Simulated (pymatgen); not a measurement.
# X-ray and neutron powder patterns of CaMgGeO₄

CaMgGeO₄ (space group Pnma, No. 62); a = 11.377 Å, b = 6.457 Å and c = 5.051 Å (computed by DFT). Both patterns were computed from this one structure by kinematic theory, for Mo Kα radiation (0.7107 Å) and neutrons of 1.594 Å (nuclear scattering alone). The axis Q = 4π sin θ/λ doesn’t depend on the wavelength, so lines of the same planes stand at the same place.

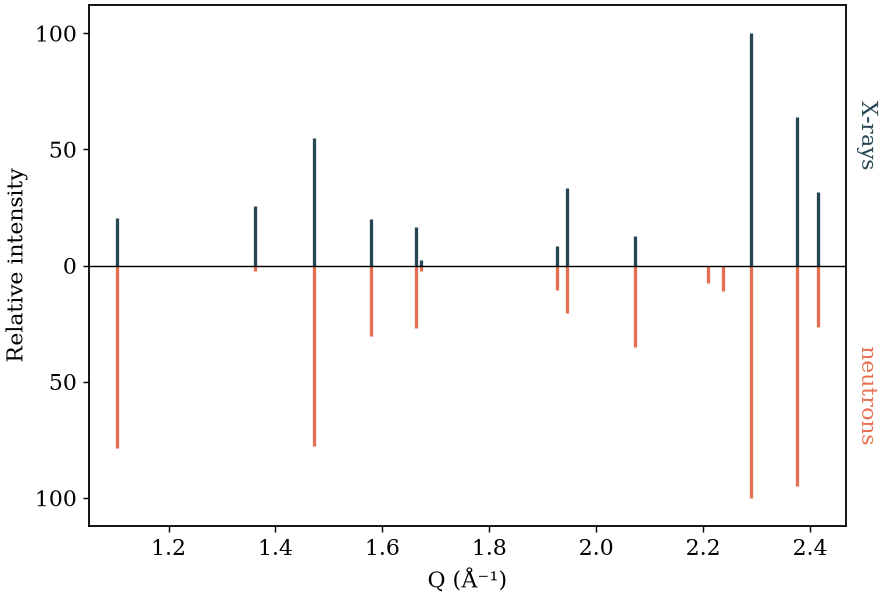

(311), at d = 2.745 Å, is the strongest line with both in the range shown. (200) goes from 21 % with X-rays to 79 % with neutrons. X-rays scatter from electrons, so Ge with 32 of them outweighs O with 8, and the atoms' scattering falls off towards high Q. Neutrons scatter from nuclei, without such a fall-off, and with scattering lengths that have nothing to do with the number of electrons: 8.2 fm for Ge, 4.7 fm for Ca, 5.4 fm for Mg and 5.8 fm for O. The X-ray pattern was computed with B factors of 1.3 to 1.8 Å², the neutron pattern with B factors of 0.5 to 0.8 Å². Both patterns are scaled to their strongest line in the range shown; lines under about 2 % are missing. Whether CaMgGeO₄ takes this structure at room conditions isn't tested here.

What the underlying runs cost (pymatgen, CaMgGeO4), all on 1 thread of Arm Neoverse V1, shared host:

| run | wall time |
| --- | --- |
| X-ray powder pattern | 1.7 s |
| neutron powder pattern | 1.5 s |
